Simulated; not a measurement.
# Molecular dynamics, with input and output: C2H8SSi (part 1 of 2)

System: C2H8SSi.
Method: RKS PBE/6-31G*.

The geometry comes from this level: PBE0-D4/def2-TZVP. Figures and captions count atoms from 1; the log counts them from 0 in places.

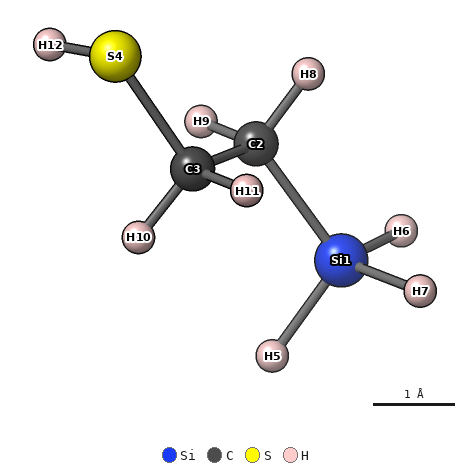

**Figure 1.** The starting structure (ball-and-stick view, seen at a tilt; atoms are numbered from 1 in the order of the input).

### Input file
```yaml
crystal:
  periodic: [false, false, false]
  atoms:
    - {symbol: Si, position_ang: [0.121521, 1.774475, 0.098807]}
    - {symbol: C, position_ang: [-0.493300, 0.005798, 0.290787]}
    - {symbol: C, position_ang: [0.525859, -1.028745, -0.152734]}
    - {symbol: S, position_ang: [0.018090, -2.752763, 0.106110]}
    - {symbol: H, position_ang: [0.450492, 2.056544, -1.325238]}
    - {symbol: H, position_ang: [-0.919043, 2.736573, 0.548880]}
    - {symbol: H, position_ang: [1.351830, 1.980021, 0.910813]}
    - {symbol: H, position_ang: [-0.766399, -0.162497, 1.337049]}
    - {symbol: H, position_ang: [-1.416626, -0.102108, -0.288460]}
    - {symbol: H, position_ang: [0.798599, -0.895612, -1.201806]}
    - {symbol: H, position_ang: [1.449321, -0.938998, 0.425683]}
    - {symbol: H, position_ang: [-1.043444, -2.727888, -0.715788]}
basis:
  gaussian: {orbitals: "6-31G*"}
hamiltonian: {xc: {name: PBE}}
md: {timestep: 0.5 fs, n_steps: 20, ensemble: nvt_langevin, temperature: 1500, initial_velocities: maxwell_boltzmann, friction: 0.01, seed: 880}
```

Machine: 4 threads of Arm Neoverse V2, 23 GiB of memory available, shared host.

Launched with:
```bash
dft run in.yaml --threads 4 --pin off --events-out ev --progress --plain --max-ram 10444MiB
```

### The program's output
```
Functional definition: PBE
  name "PBE"
  cite "Perdew, Burke & Ernzerhof, Phys. Rev. Lett. 77, 3865 (1996) doi:10.1103/PhysRevLett.77.3865"
  parent pbe
  parameter kappa = 0.804
  parameter beta = 0.06672455060314922
  exchange = pbe_x(kappa = kappa, mu = beta*pi^2/3)
  correlation = pbe_c(beta = beta)
1110 factors; their error is unknown
mean field evaluation 1: about -20897.3828 eV, gradient 5.2e1 eV
mean field evaluation 2: about -20884.9238 eV, gradient 8.3e1 eV
mean field evaluation 4: about -20904.1940 eV, gradient 3.4e0 eV
mean field evaluation 8: about -20904.2229 eV, gradient 5.3e-2 eV
mean field evaluation 16: about -20904.1381 eV, gradient 1.4e-4 eV
mean field -20904.13812554 eV, -768.2129067798 hartree, gradient 3.0e-5 eV, S^2 0.000000; 0 other end points of the search recorded, 0 dependent functions left out
the calculation of the forces begins
reference -20904.13816148 eV, -768.2129081006 hartree; 25, 25 occupied and 59, 59 virtual orbitals, 1110 factors
md step     0: t =     0.00 fs  T =  1375.0 K  F+E_penalty+E_count = -20904.13812554 eV  E_kin = 2.132790 eV  (26 SCF iters)
these checks for a lower state are left out or cut short: starts, cluster_reference, orbital_swaps, neighbouring_geometries, increment
1110 factors; their error is unknown
mean field -20904.05521016 eV, -768.2098596959 hartree, gradient 1.7e-5 eV, S^2 0.000000; 0 other end points of the search recorded, 0 dependent functions left out
[... from here on the field's lines of each further geometry are left out, up to the last ...]
md step     1: t =     0.50 fs  T =  1374.8 K  F+E_penalty+E_count = -20904.05521016 eV  E_kin = 2.132505 eV  (28 SCF iters)
md step     2: t =     1.00 fs  T =  1264.1 K  F+E_penalty+E_count = -20903.85045469 eV  E_kin = 1.960824 eV  (28 SCF iters)
md step     3: t =     1.50 fs  T =  1077.3 K  F+E_penalty+E_count = -20903.58215994 eV  E_kin = 1.670993 eV  (28 SCF iters)
md step     4: t =     2.00 fs  T =   930.8 K  F+E_penalty+E_count = -20903.32974044 eV  E_kin = 1.443852 eV  (28 SCF iters)
md step     5: t =     2.50 fs  T =   884.1 K  F+E_penalty+E_count = -20903.13900058 eV  E_kin = 1.371305 eV  (28 SCF iters)
md step     6: t =     3.00 fs  T =   851.0 K  F+E_penalty+E_count = -20903.02759991 eV  E_kin = 1.320058 eV  (28 SCF iters)
md step     7: t =     3.50 fs  T =   841.5 K  F+E_penalty+E_count = -20902.99618419 eV  E_kin = 1.305329 eV  (28 SCF iters)
md step     8: t =     4.00 fs  T =   893.6 K  F+E_penalty+E_count = -20903.01415535 eV  E_kin = 1.386023 eV  (29 SCF iters)
md step     9: t =     4.50 fs  T =   934.6 K  F+E_penalty+E_count = -20903.04307116 eV  E_kin = 1.449677 eV  (28 SCF iters)
md step    10: t =     5.00 fs  T =  1006.6 K  F+E_penalty+E_count = -20903.06353427 eV  E_kin = 1.561376 eV  (28 SCF iters)
md step    11: t =     5.50 fs  T =  1024.2 K  F+E_penalty+E_count = -20903.05390321 eV  E_kin = 1.588678 eV  (29 SCF iters)
md step    12: t =     6.00 fs  T =  1011.3 K  F+E_penalty+E_count = -20903.02004326 eV  E_kin = 1.568672 eV  (28 SCF iters)
md step    13: t =     6.50 fs  T =   996.8 K  F+E_penalty+E_count = -20902.97248456 eV  E_kin = 1.546200 eV  (28 SCF iters)
md step    14: t =     7.00 fs  T =   943.1 K  F+E_penalty+E_count = -20902.91508118 eV  E_kin = 1.462875 eV  (28 SCF iters)
md step    15: t =     7.50 fs  T =   843.1 K  F+E_penalty+E_count = -20902.85206572 eV  E_kin = 1.307779 eV  (28 SCF iters)
md step    16: t =     8.00 fs  T =   778.0 K  F+E_penalty+E_count = -20902.77671030 eV  E_kin = 1.206703 eV  (28 SCF iters)
md step    17: t =     8.50 fs  T =   851.0 K  F+E_penalty+E_count = -20902.68211353 eV  E_kin = 1.319968 eV  (28 SCF iters)
md step    18: t =     9.00 fs  T =   772.4 K  F+E_penalty+E_count = -20902.59734067 eV  E_kin = 1.198019 eV  (28 SCF iters)
md step    19: t =     9.50 fs  T =   695.1 K  F+E_penalty+E_count = -20902.58317727 eV  E_kin = 1.078173 eV  (28 SCF iters)
the calculation of the forces begins
reference -20902.64506701 eV, -768.1580378909 hartree; 25, 25 occupied and 59, 59 virtual orbitals, 1110 factors
1110 factors; their error is unknown
mean field evaluation 192: about -20902.6450 eV, gradient 5.5e-2 eV
mean field -20902.64503091 eV, -768.1580365641 hartree, gradient 2.7e-5 eV, S^2 0.000000; 1 other end points of the search recorded, 0 dependent functions left out
the calculation of the forces begins
reference -20902.64506701 eV, -768.1580378909 hartree; 25, 25 occupied and 59, 59 virtual orbitals, 1110 factors
md step    20: t =    10.00 fs  T =   696.2 K  F+E_penalty+E_count = -20902.64503091 eV  E_kin = 1.079870 eV  (29 SCF iters)
```

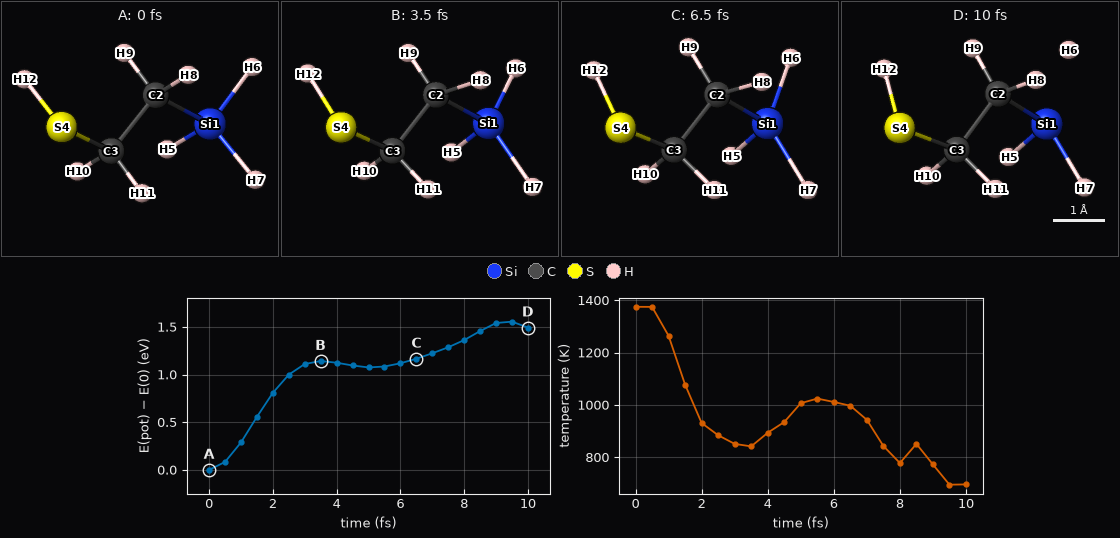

**Figure 2.** Frames of the molecular dynamics (ball-and-stick, seen at a tilt) above the curves, on which the letters mark them. The trajectory kept here has 21 frames over 10 fs. The temperature starts at 1375 K, ranges from 695 to 1375 K and averages 874 K over the second half. The potential energy ends 1.493 eV above its first value. After an unweighted best fit of the last frame on the first, the root-mean-square displacement is 0.24 Å, and H6 has moved furthest (0.51 Å).

```
Total energy: -20902.64506701 eV, -768.1580378909 hartree
Atom 0 at     0.088042     1.726761     0.076767 Å, force    -1.300653     2.693456    -1.947941 eV/Å
Atom 1 at    -0.528531     0.030586     0.371131 Å, force    -0.261889     0.367171    -4.735878 eV/Å
Atom 2 at     0.490671    -0.963327    -0.046844 Å, force     1.781532     0.552943    -1.635274 eV/Å
Atom 3 at     0.014074    -2.737191     0.066188 Å, force    -0.173641     0.303662     0.107060 eV/Å
Atom 4 at     0.540131     2.084710    -1.326804 Å, force    -0.331539    -0.406461    -0.126010 eV/Å
Atom 5 at    -1.363335     2.691930     0.091936 Å, force     2.211693    -0.936518     0.627865 eV/Å
Atom 6 at     1.454507     1.937847     0.634505 Å, force    -0.147634     0.368480     0.985859 eV/Å
Atom 7 at    -0.652212     0.089189     1.343687 Å, force    -1.125204    -0.451401     5.624396 eV/Å
Atom 8 at    -1.515896     0.047584    -0.124711 Å, force     0.010728    -0.563240    -0.024072 eV/Å
Atom 9 at     0.851941    -0.714955    -1.123933 Å, force    -0.567004    -0.603162     1.253069 eV/Å
Atom 10 at     1.384321    -0.698409     0.575079 Å, force    -0.160674    -0.930430    -0.141878 eV/Å
Atom 11 at    -1.231974    -2.413561    -0.389644 Å, force     0.064285    -0.394500     0.012803 eV/Å
Dipole moment:    -0.109854     0.179514     0.071360 e Å
```

### Trajectory as extended XYZ (Å, eV, eV/Å), 21 frames, from step=0 to step=20
```
12
Properties=species:S:1:pos:R:3:forces:R:3 step=0 time_fs=0.0 energy=-20904.13813 temperature=1375.0
Si    0.1215    1.7745    0.0988    0.0384   0.1106  -0.0158
C    -0.4933    0.0058    0.2908   -0.0035   0.0235   0.0116
C     0.5259   -1.0287   -0.1527    0.0115   0.1458  -0.0296
S     0.0181   -2.7528    0.1061    0.2174  -0.6248   0.3883
H     0.4505    2.0565   -1.3252    0.0595   0.0728  -0.2355
H    -0.9190    2.7366    0.5489   -0.1663   0.1835   0.0730
H     1.3518    1.9800    0.9108    0.2061   0.0577   0.1309
H    -0.7664   -0.1625    1.3370   -0.1002  -0.0628   0.3381
H    -1.4166   -0.1021   -0.2885   -0.3145  -0.0348  -0.1818
H     0.7986   -0.8956   -1.2018    0.1189   0.0773  -0.3673
H     1.4493   -0.9390    0.4257    0.3079   0.0377   0.1788
H    -1.0434   -2.7279   -0.7158   -0.3751   0.0133  -0.2906
12
Properties=species:S:1:pos:R:3:forces:R:3 step=1 time_fs=0.5 energy=-20904.05521 temperature=1374.8
Si    0.1190    1.7717    0.0978    0.8950  -0.3121  -0.0850
C    -0.4943    0.0081    0.2912    0.4171  -0.0667   1.2497
C     0.5265   -1.0291   -0.1487   -0.7384   0.1943   0.3242
S     0.0190   -2.7518    0.1039   -0.0014  -0.6344   0.2006
H     0.4590    2.0653   -1.3150    0.0829   0.0595  -0.3713
H    -0.9116    2.6973    0.5077   -0.7248   0.7450   0.3788
H     1.3727    1.9732    0.9058   -0.0718   0.0514   0.0281
H    -0.7434   -0.1451    1.3800   -0.0172   0.0295  -0.6689
H    -1.4026   -0.0852   -0.2804   -0.8820  -0.1694  -0.3826
H     0.7944   -0.8821   -1.1746    0.2925   0.0977  -1.1433
H     1.4314   -0.9180    0.4202    0.8612  -0.0117   0.5626
H    -1.0617   -2.7187   -0.7128   -0.1130   0.0168  -0.0929
12
Properties=species:S:1:pos:R:3:forces:R:3 step=2 time_fs=1.0 energy=-20903.85045 temperature=1264.1
Si    0.1162    1.7691    0.0967    1.8343  -0.8098  -0.1784
C    -0.4959    0.0104    0.2923    0.8945  -0.1271   2.2919
C     0.5269   -1.0290   -0.1448   -1.5272   0.1872   0.6862
S     0.0194   -2.7506    0.1017   -0.1933  -0.6315   0.0366
H     0.4668    2.0744   -1.3057    0.1088   0.0414  -0.4929
H    -0.9040    2.6609    0.4667   -1.3873   1.3707   0.6894
H     1.3930    1.9643    0.9010   -0.3306   0.0553  -0.0599
H    -0.7202   -0.1294    1.4221   -0.0119   0.0835  -1.4996
H    -1.3919   -0.0675   -0.2727   -1.4188  -0.2924  -0.5728
H     0.7894   -0.8684   -1.1497    0.4766   0.1413  -1.9301
H     1.4132   -0.8973    0.4163    1.4336  -0.0319   0.9529
H    -1.0805   -2.7072   -0.7084    0.1212   0.0134   0.0767
12
Properties=species:S:1:pos:R:3:forces:R:3 step=3 time_fs=1.5 energy=-20903.58216 temperature=1077.3
Si    0.1130    1.7664    0.0956    2.7847  -1.3064  -0.2552
C    -0.4980    0.0125    0.2940    1.2972  -0.1671   3.0634
C     0.5265   -1.0288   -0.1408   -2.1109   0.1739   0.9888
S     0.0192   -2.7497    0.0996   -0.3203  -0.6163  -0.0764
H     0.4737    2.0840   -1.2963    0.1374   0.0197  -0.6136
H    -0.8981    2.6298    0.4268   -2.0832   1.9923   0.9675
H     1.4130    1.9572    0.8952   -0.5728   0.0587  -0.1323
H    -0.6976   -0.1143    1.4609   -0.0649   0.1016  -2.1315
H    -1.3860   -0.0499   -0.2664   -1.8223  -0.3886  -0.6928
H     0.7850   -0.8540   -1.1300    0.6244   0.1800  -2.5413
H     1.3983   -0.8759    0.4165    1.8391  -0.0552   1.2305
H    -1.0973   -2.6955   -0.7018    0.2917   0.0074   0.1929
12
Properties=species:S:1:pos:R:3:forces:R:3 step=4 time_fs=2.0 energy=-20903.32974 temperature=930.8
Si    0.1099    1.7633    0.0948    3.6469  -1.6998  -0.3194
C    -0.4995    0.0145    0.2958    1.4601  -0.2122   3.5318
C     0.5253   -1.0282   -0.1367   -2.3045   0.2210   1.1357
S     0.0189   -2.7490    0.0978   -0.4253  -0.5835  -0.1753
H     0.4793    2.0941   -1.2886    0.1596  -0.0099  -0.7002
H    -0.8969    2.6035    0.3895   -2.7082   2.5232   1.1775
H     1.4329    1.9523    0.8876   -0.7920   0.0619  -0.1853
H    -0.6749   -0.1006    1.4951   -0.1568   0.1017  -2.5961
H    -1.3860   -0.0320   -0.2636   -1.9661  -0.4533  -0.6660
H     0.7821   -0.8373   -1.1180    0.7002   0.1707  -2.7906
H     1.3880   -0.8536    0.4237    1.9490  -0.1154   1.2988
H    -1.1121   -2.6838   -0.6955    0.4371  -0.0044   0.2891
12
Properties=species:S:1:pos:R:3:forces:R:3 step=5 time_fs=2.5 energy=-20903.13900 temperature=884.1
Si    0.1072    1.7597    0.0941    4.2736  -1.8730  -0.3569
C    -0.5003    0.0161    0.2977    1.3748  -0.2573   3.7428
C     0.5237   -1.0277   -0.1324   -2.1871   0.3507   1.0801
S     0.0185   -2.7483    0.0964   -0.5484  -0.5478  -0.2793
H     0.4853    2.1050   -1.2835    0.1663  -0.0514  -0.7312
H    -0.9042    2.5820    0.3550   -3.1124   2.8446   1.2844
H     1.4523    1.9476    0.8784   -0.9859   0.0686  -0.2171
H    -0.6525   -0.0890    1.5240   -0.2669   0.0975  -2.9218
H    -1.3916   -0.0147   -0.2628   -1.8573  -0.4977  -0.5037
H     0.7794   -0.8190   -1.1130    0.7021   0.1015  -2.6991
H     1.3819   -0.8307    0.4344    1.8431  -0.2153   1.2101
H    -1.1285   -2.6716   -0.6884    0.5982  -0.0205   0.3916
12
Properties=species:S:1:pos:R:3:forces:R:3 step=6 time_fs=3.0 energy=-20903.02760 temperature=851.0
Si    0.1049    1.7560    0.0936    4.5907  -1.7962  -0.3862
C    -0.5003    0.0169    0.3000    1.0721  -0.2487   3.7407
C     0.5213   -1.0267   -0.1275   -1.8181   0.5386   0.8869
S     0.0181   -2.7472    0.0951   -0.6874  -0.5142  -0.3774
H     0.4919    2.1182   -1.2806    0.1558  -0.1090  -0.7088
H    -0.9185    2.5680    0.3216   -3.2275   2.9164   1.2952
H     1.4713    1.9429    0.8653   -1.1466   0.0782  -0.2186
H    -0.6317   -0.0764    1.5465   -0.3739   0.0731  -3.1223
H    -1.4028    0.0018   -0.2621   -1.5400  -0.5353  -0.2433
H     0.7795   -0.8019   -1.1123    0.6370  -0.0104  -2.3731
H     1.3805   -0.8089    0.4461    1.5706  -0.3493   1.0149
H    -1.1469   -2.6579   -0.6791    0.7672  -0.0431   0.4921
```

Time and hardware: the run behind this (12 atoms in its input) took 16 s on 4 threads of Arm Neoverse V2. The machine was shared with other jobs. The program was a development build.
